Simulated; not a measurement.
# An interstitial H atom in KZnF₃: computed EPR spectrum

Density-functional theory (PBE) gave the hyperfine couplings of this centre in KZnF₃ (spin 1/2), and a spin Hamiltonian with them the powder spectrum at 9.7 GHz, with a chosen line width of 0.69 mT. Nothing here is fitted to an experiment.

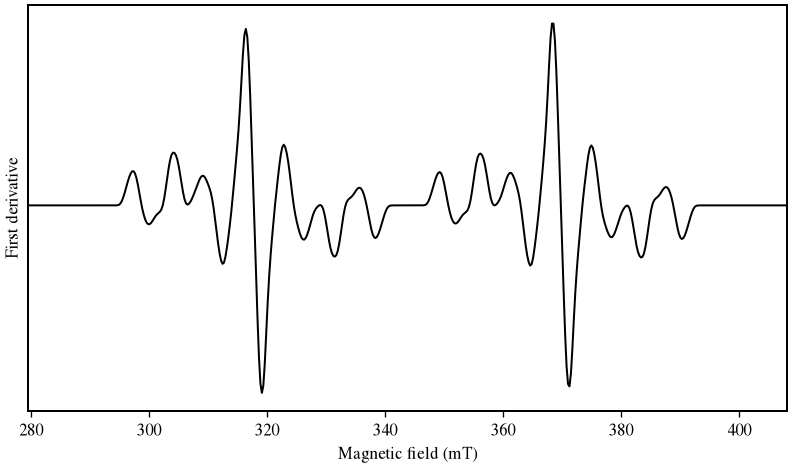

| nucleus | number | distance from the H atom (Å) | abundance (%) | A_iso (MHz) | principal values (MHz) |
| --- | --- | --- | --- | --- | --- |
| ¹H | 1 | 0.00 | 99.99 | 1453.5 | 1449.5, 1449.5, 1461.6 |
| ¹⁹F | 4 | 2.17 | 100 | 230.5 | 152.7, 154.4, 384.5 |
| ³⁹K | 1 | 2.25 | 93.26 | 20.4 | 17.5, 17.5, 26.2 |
| ³⁹K | 1 | 2.30 | 93.26 | 11.5 | 9.6, 9.6, 15.3 |
| ¹⁹F | 4 | 3.27 | 100 | 3.0 | −1.4, −1.3, 11.7 |
| ⁶⁷Zn | 4 | 2.84 | 4.1 | −1.3 | −1.5, −1.4, −1.1 |

The strongest coupling in the table to an abundant isotope is that of the ¹H nucleus: 1454 MHz or 51.8 mT. By itself it splits the signal into 2 lines. With LDA the isotropic part of this coupling is 1294.7 in place of 1453.5 MHz, so it depends on the functional. Without any nuclei the signal would lie at 345.7 mT (g = 2.0046). The g shifts come from orbital moments inside spheres around the atoms. The cell has 21 atoms, which puts neighbouring centres 7.0 Å apart. That is far more crowded than in a dilute crystal. Atoms that lie as near to a neighbouring centre as to this one are left out.

Wall times in the study that this comes from, which may hold more runs than are used here (K4Zn4HF12, 21 atoms, k-mesh 2×2×2), on shared hosts:

| program | run | level | cutoff | hardware | wall time |
| --- | --- | --- | --- | --- | --- |
| unnamed code | relaxation of atoms and fields at the nuclei | PBE, spin-polarised | 420 eV | 4 threads of Arm Neoverse V1 | 25 s |
| unnamed code | SCF and fields at the nuclei | PBE, spin-polarised | 420 eV | 4 threads of Arm Neoverse V1 | 11 s |
| unnamed code | SCF and fields at the nuclei | LDA, spin-polarised | 420 eV | 4 threads of Arm Neoverse V1 | 7.5 s |
| unnamed code | SCF and fields at the nuclei | r2SCAN, spin-polarised | 500 eV | 4 threads of Arm Neoverse V1 | 21 s |
